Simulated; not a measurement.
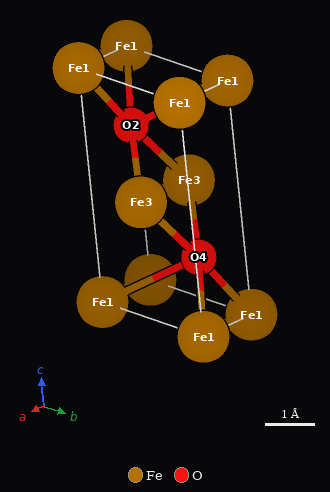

*The structure as given in the input (ball-and-stick view of the reduced cell, seen slightly off an axis; atoms are numbered from 1 in the order of the input).*

Near neighbours in the crystal (not all of them lie inside the picture): Fe has 6 O at 2.06 to 2.30 Å; O has 6 Fe at 2.06 to 2.30 Å.

# Run report: FeO, single-point calculation

FeO (C2/c, 4 atoms in the cell), computed with DFT PBE+U, scalar-relativistic, plane waves, PAW, Ueff = 4 eV on Fe d, spin-polarised.

The structure derives from an entry of the Crystallography Open Database. Figures and captions count atoms from 1; the log counts them from 0 in places.

Input:
```yaml
crystal:
  lattice:
    - [-2.272759382, -2.1403686983, 4.336161253]
    - [-4.5474303021, -2.1582963774, 2.1581610179]
    - [-2.2728039086, -4.336298392, 2.1402778655]
  atoms:
    - { symbol: Fe, position: [0.0, 0.0, 0.0], spin: 3.69 }
    - { symbol: O, position: [1.3037579384, -0.7500074752, -0.8037727927] }
    - { symbol: Fe, position: [0.5, 0.5, 0.5], spin: -3.69 }
    - { symbol: O, position: [1.6962420616, -0.2499925248, -0.1962272073] }
basis:
  ecutwfc: 420
  ecutrho_ratio: 4
kpoints:
  mp_grid: { grid: [8, 8, 8] }
hamiltonian:
  xc: pbe
  hubbard: { sites: [{ species: Fe, l: d, u_eff: 4.0 }] }
scf:
  occupations: { method: fermi_dirac, width: 0.05 }
  lower_state_search: "off"
output:
  forces: true
  stress: true
  eigenvalues: true
  populations: true
  hubbard: { sites: [{ species: Fe, l: d }] }
  eigenstates:
    nscf_kmesh: { grid: [8, 8, 8] }
    top_band: c33
    magnetocrystalline_anisotropy: {}
magnetization:
  spin_polarized: true
checkpoint:
  read: start.run
  write: ck
  compress: false
  write_wavefunctions: false
  write_every: 100000
```

Hardware: 4 threads of Intel Xeon (Granite Rapids), 12 GiB of memory available, shared host.

Launched with:
```bash
dft run input.yaml --threads 4 --pin off --max-ram 10240MiB --backend cpu --events-out ev --progress --plain --runs-dir out
```

The program's output:
```
Warning: checkpoint.read: spin seed differs: saved df613747e3f4…, current c72393f6e384…; the loaded state replaces the seed-built initial guess (but the starting_ns of a DFT+U solve that opens without the state's occupation matrices), so the run may converge into the producing seed's basin, or, where the symmetry group that follows from this deck's starting moments and starting_ns does not hold the saved magnetisation, lose that magnetisation at its first build. Where atoms have moved since the state was saved, this difference can also decide whether moments are moved with them. A self-consistent run of this deck without the state starts from its starting moments and, under a DFT+U term, its starting_ns
Warning: checkpoint.read: basis.fft_grid_basis: the saved state records [[1, 0, -1], [0, 1, -1], [0, 0, 1]]; without it this run's FFT boxes would lie on [[1, 0, -1], [0, 1, -1], [1, 0, 0]]; this run lays them on the saved basis, on which the saved density and orbitals are stored
Fe: projections on atomic orbitals take those of the free atom [Ne] 3s2 3p6 3d6 4s2, of charge +0.00 (hamiltonian.pseudopotentials.projection_atoms); the dataset's partial waves leave at most 1.1e-6 of an orbital's norm unspanned inside its sphere
O: projections on atomic orbitals take those of the free atom [He] 2s2 2p4, of charge +0.00 (hamiltonian.pseudopotentials.projection_atoms); the dataset's partial waves leave at most 1.9e-8 of an orbital's norm unspanned inside its sphere
Engine: dft, x86_64-unknown-linux-gnu
Pseudopotentials: kind: paw
Pseudopotential: Fe, paw, valence charge 16, recommended cutoff 420 eV (normal), Fe.paw
Pseudopotential: O, paw, valence charge 6, recommended cutoff 420 eV (normal), O.paw
Functional definition: PBE
  parameter kappa = 0.804
  parameter beta = 0.06672455060314922
  exchange = pbe_x(kappa = kappa, mu = beta*pi^2/3)
  correlation = pbe_c(beta = beta)
Crystal: 4 atoms, lattice volume = 43.130 Å³
Basis set: ecut = 420 eV, 839 PW (Γ), FFT grids on a1−a3, a2−a3, a3, exchange–correlation on 48×48×72 points (8 copies of the dense FFT grid, shifted against one another)
Bands: 31, of which v1, the nominal top of the filled ones, is band 22 counted from 1 (21 counted from 0)
Symmetry: 2 space group operations
k-points: 260 of 512
Non-local potential: Fe, projectors of the file, l = 0: 3, l = 1: 2, l = 2: 3, l = 3: 1
Non-local potential: O, projectors of the file, l = 0: 2, l = 1: 2, l = 2: 1
PAW form: soft (Blöchl's): semilocal exchange-correlation on the pseudo side does not see the compensation charge
PAW one-centre angular grid: Fe, 590 points (default); XC on 64 Gauss nodes
PAW one-centre angular grid: O, 110 points (default); XC on 64 Gauss nodes
Initial density: read from a saved state, or passed on in memory by an earlier SCF of this step, an earlier step, the calling program or the single point that the run made first
Stability of the state it starts from, as read at its close in the collinear treatment: not read negative (Ritz values of 1 − χ₀K, real part plus size of imaginary part, from 0.027 to 0.028, by its mixing steps under the symmetry group of the SCF that read it); nothing settles its magnetic order
Starting moments: Σ|m| = 7.38 μB on 2 of 4 sites; this step starts from the density that it was given
Initial wavefunctions: pseudopotential atomic-orbital guess
Functional: x = pbe(κ = 0.804, μ = 0.2195149727645171), c = pbe(β = 0.06672455060314922)
iter 1 solved again at ethr=1.41e-8 eV; its pass at ethr=3.10e-3 eV (dr2=6.21e-6 eV) is discarded
SCF iter   1: F=—  HF=-10092.209765 eV  |F-HF|=—  |Δ(HF+E_count)|=         —  Δρ=2.11e-7 (↑1.92e-7 ↓2.11e-7)  dr2=3.56e-11  dr2_m=3.83e-12  M=-0.000 μB ∫|m|=7.488 μB  β_m=0.30  ethr=1.41e-8  ⟨swp⟩=3.0  Hψ=104254  notcnv=0
eigensolver tolerance schedule: the retry pair's looser diagonalisation over-reported the residual by 174669.13 of it (diagonalisation noise at 3.89 of the residual, at the tolerance the schedule requests for it); recorded, not acted on — ethr = c·dr2/N_el stays at c = 1.0e-1
preconditioner: auto → none  [insulator: Δε(μ)=1.631 eV  Ē_g=12.331 eV  σ=0.050 eV  W_gap=1.00  n_scr=16 (ndim 8)  ℏωp=29.9 eV  f_vac=0.000  D(μ)=0.00/eV (n_scr^D=0)  ε∞_Penn≈6.9]
SCF iter   2: F=-10092.209765 eV  HF=-10092.209765 eV  |F-HF|=5.46e-12  |Δ(HF+E_count)|=  1.09e-10  Δρ=1.48e-7 (↑1.36e-7 ↓1.48e-7)  dr2=1.40e-11  dr2_m=2.68e-12  M=-0.000 μB ∫|m|=7.488 μB  ethr=1.00e-12  ⟨swp⟩=5.0  Hψ=48542  notcnv=0
SCF 1 converged in 2 iterations: F = -10092.209765 eV  dr2 = 1.40e-11
  greatest PAW one-centre occupation: 1.005 electrons in one spin orbital (limit 2), on the Fe atom at site 2 (counted from 0), in its partial waves of l = 1
NSCF: frozen V_eff on 260 k-points
Magnetocrystalline anisotropy: 0 of 260 k-points coupled
Magnetocrystalline anisotropy: 64 of 260 k-points coupled
Magnetocrystalline anisotropy: 128 of 260 k-points coupled
Magnetocrystalline anisotropy: 192 of 260 k-points coupled
Magnetocrystalline anisotropy: 256 of 260 k-points coupled
Magnetocrystalline anisotropy: 260 of 260 k-points coupled
SCF converged after 2 iterations
Magnetization: -0.0000 μB (22.0000 up, 22.0000 down)
Absolute magnetization: 7.4893 μB (∫|ρ↑−ρ↓|, with the PAW one-centre terms)
Spin contamination: 3.9339 ħ² per cell (⟨S²⟩ above its minimum at these occupations)
Per-site moments (μB) at R_I (Å): [(3.355841211616679, 0.8505451277950418), (-2.351247008531333e-6, 0.850507645663845), (-3.355774020651109, 0.8505076456638448), (-2.351247009502693e-6, 0.8505076456638448)]
Free energy (F): -10092.209765 eV
Harris-Foulkes:  -10092.209765 eV  (|F-HF|=5.46e-12)
Internal energy: -10092.209765 eV  (E = F + TS)
E sigma→0 (E₀):  -10092.209765 eV
Fermi energy:    12.620348 eV
--- Per-component energies (eV) ---
  E_band       = -606.213426
  E_kinetic    = 1027.036377
  E_local      = -5420.280116  (includes V_loc(G=0)·N_el)
  E_nonlocal   = 561.947540
  E_hartree    = 2206.938387
  E_xc         = -374.834064
  E_vxc        = -480.424674  (∫ρ·V_xc dr)
  E_hubbard    = 1.261016  (on-site DFT+U / exact-exchange correction)
  E_vhub       = -22.593368  (the Hubbard potential's part of the band-sum identity)
  E_paw        = -3060.617243  (= ΣΔE_a)
  E_vpaw       = -685.782035  (= ΣTr[D̂ρ^β])
  E_aug_tail   = 0.006079  (compensation charges beyond the density's cutoff)
  E_ewald      = -5033.667741
  E_smearing   = -0.000000  (= −TS)
  E_closure    = 0.000000  (closes the sum)
  Σ components = -10092.209765   (vs F -10092.209765, Δ=0.00e0)
--- Forces (eV/Å), atoms counted from 1 ---
  atom   1  Fe     0.00000000     0.00000000     0.00000000
  atom   2  O     -0.00062098    -0.00026767     0.00157472
  atom   3  Fe     0.00000000     0.00000000     0.00000000
  atom   4  O      0.00062098     0.00026767    -0.00157472
  max |Σ_I F_I| component: 0.00e0 eV/Å
--- Stress (GPa, compression-positive) ---
       -0.006492       0.011968      -0.012837
        0.011969      -0.003709       0.025105
       -0.012840       0.025102      -0.010096
  P = ⅓ Tr σ = -0.0068 GPa (-0.068 kbar)
--- Band table (eV; the first three rows and the last of 520) ---
  k-point 0 ↑: bands = ["-76.6003", "-72.4007", "-43.6521", "-42.1741", "-42.0923", "-38.8502", "-38.4041", "-38.3604", "-6.6214", "-5.5309", "4.9686", "6.1801", "6.4861", "7.6581", "7.8226", "9.0640", "9.9157", "9.9580", "10.0471", "10.2207", "10.8141", "11.2492", "13.3347", "15.1795", "15.4202", "16.1033", "16.6505", "17.3635", "21.7911", "25.2370", "26.0916"]
  k-point 1 ↑: bands = ["-76.6000", "-72.4003", "-43.6533", "-42.1748", "-42.0952", "-38.8536", "-38.4055", "-38.3615", "-6.4988", "-5.5246", "5.1534", "6.2107", "6.4730", "7.5200", "7.8145", "8.7462", "9.2652", "9.6136", "10.0039", "10.5404", "10.8385", "11.1879", "14.0038", "15.2405", "15.4806", "16.1056", "16.6663", "18.2723", "21.6245", "24.4685", "25.9109"]
  k-point 2 ↑: bands = ["-76.5991", "-72.3993", "-43.6559", "-42.1765", "-42.1020", "-38.8620", "-38.4087", "-38.3640", "-6.1967", "-5.4958", "5.4755", "6.2600", "6.5141", "6.8213", "7.9270", "8.2620", "8.6260", "9.4847", "9.7865", "10.5182", "10.8285", "10.9895", "14.6847", "15.4987", "15.6386", "16.7180", "17.0980", "19.8596", "21.2950", "22.6381", "24.5937"]
  k-point 259 ↓: bands = ["-76.5995", "-72.4011", "-43.6514", "-42.1731", "-42.0917", "-38.8510", "-38.4051", "-38.3611", "-6.1334", "-6.0951", "5.9960", "6.3035", "6.5828", "7.4312", "7.7351", "8.2020", "9.0171", "9.3151", "9.3784", "11.0341", "11.0626", "11.5983", "14.7063", "15.2858", "15.5071", "15.9687", "16.4680", "16.9362", "23.7700", "24.0586", "26.7870"]
Occupation matrices written to [file]
--- Löwdin populations: 4 sites ---
  site symbol       q [e]    m [muB]
     0     Fe     14.8091     3.6596
     1      O      7.0688    -0.0000
     2     Fe     14.8091    -3.6595
     3      O      7.0688    -0.0000
  spilling = 0.005551 (of n_electrons = 44.000000)
--- Occupation matrices: 2 shells (run DFT+U table (all-electron-ortho-atomic); ε = 2.47e-4) ---
  Fe0 d_3D: site group Ci (-1)
  Fe0 d_3D up     Tr n = 4.9746  λ = 0.988 0.995 0.995 0.998 0.999  [z2 0.99 (Eg 0.98) Ag(1.00) | xy 0.66 (T2g 0.74) Ag(1.00) | x2-y2 0.68 (Eg 0.75) Ag(1.00) | yz 0.96 (T2g 0.99) Ag(1.00) | xz 0.99 (T2g 1.00) Ag(1.00)]
  Fe0 d_3D dn     Tr n = 1.3043  λ = 0.042 0.043 0.077 0.152 0.991  [yz 0.90 (T2g 0.99) Ag(1.00) | xz 0.91 (T2g 0.98) Ag(1.00) | x2-y2 0.96 (Eg 0.98) Ag(1.00) | z2 0.99 (Eg 1.00) Ag(1.00) | xy 0.98 (T2g 1.00) Ag(1.00)]
  Fe2 d_3D: site group Ci (-1)
  Fe2 d_3D up     Tr n = 1.3043  λ = 0.042 0.043 0.077 0.152 0.991  [yz 0.90 (T2g 0.99) Ag(1.00) | xy 0.91 (T2g 0.98) Ag(1.00) | z2 0.75 (Eg 0.98) Ag(1.00) | x2-y2 0.78 (Eg 1.00) Ag(1.00) | xz 0.98 (T2g 1.00) Ag(1.00)]
  Fe2 d_3D dn     Tr n = 4.9746  λ = 0.988 0.995 0.995 0.998 0.999  [x2-y2 0.73 (Eg 0.98) Ag(1.00) | xz 0.66 (T2g 0.74) Ag(1.00) | z2 0.46 (Eg 0.75) Ag(1.00) | yz 0.96 (T2g 0.99) Ag(1.00) | xy 0.99 (T2g 1.00) Ag(1.00)]
  Tr n, λ and their labels are of the run-group-symmetrised matrices; stabiliser: 2 of 4 elements of G0×{1,Θ} (closed), max defect 1.0e-15 at τ = 5.2e-5
```

File populations.tsv:
```
# site	symbol	l	j	q_up	q_dn
# orbitals = lowdin
# n_electrons = 44.000000
# spilling = 0.005551
# projection_atom_Fe: [Ne] 3s2 3p6 3d6 4s2
# projection_atom_O: [He] 2s2 2p4
0	Fe	0_3S	-	0.996783	0.997121
0	Fe	0_4S	-	0.260842	0.237354
0	Fe	1_3P	-	2.998919	2.998855
0	Fe	2_3D	-	4.977802	1.341460
1	O	0_2S	-	0.926938	0.926946
1	O	1_2P	-	2.607432	2.607437
2	Fe	0_3S	-	0.997121	0.996782
2	Fe	0_4S	-	0.237336	0.260832
2	Fe	1_3P	-	2.998855	2.998919
2	Fe	2_3D	-	1.341489	4.977789
3	O	0_2S	-	0.926938	0.926946
3	O	1_2P	-	2.607432	2.607437
```

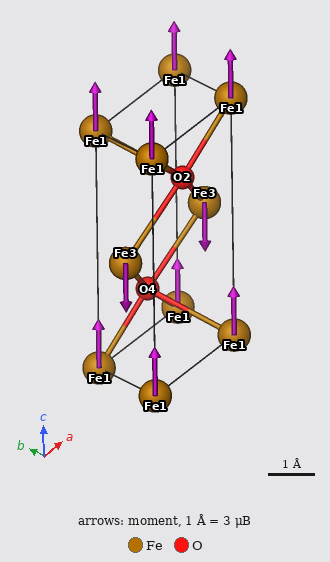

*Magnetic moments of the sites as pink arrows (ball-and-stick view of the reduced cell, seen slightly off an axis; atoms are numbered from 1 in the order of the input); small moments hardly show. The run is collinear, so the axis drawn is arbitrary.*

Site moments: Fe1 (3.36 μB); Fe3 (−3.36 μB). They are counted near the atoms and needn't add up to the moment of the cell.

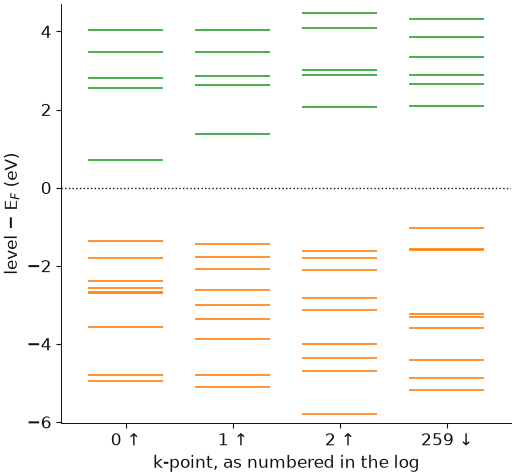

*Kohn–Sham levels near the Fermi level (dotted) at the few k-points that the log prints; levels within 0.02 eV of each other stand side by side.*

Among these points the highest filled and lowest empty levels are 1.74 eV apart; the gap on the full mesh, 1.63 eV, has an edge at a point that isn't printed.

Results in brief:

```tsv
quantity	value
outcome	converged
space group (tolerance 0.01 Å)	C2/c (15)
electrons treated	44
free energy	−10092.2098 eV
Fermi energy	12.620 eV
gap on the k-point mesh	1.63 eV
net moment of the cell	0.00 μB
integrated absolute moment	7.49 μB
pressure	−0.01 GPa
largest force (length of the vector)	0.002 eV/Å
wall time	32 s (CPU time 1.9 min)
peak memory	1.3 GiB
```

Notes:

The program warns: the state was not tested for a lower one.
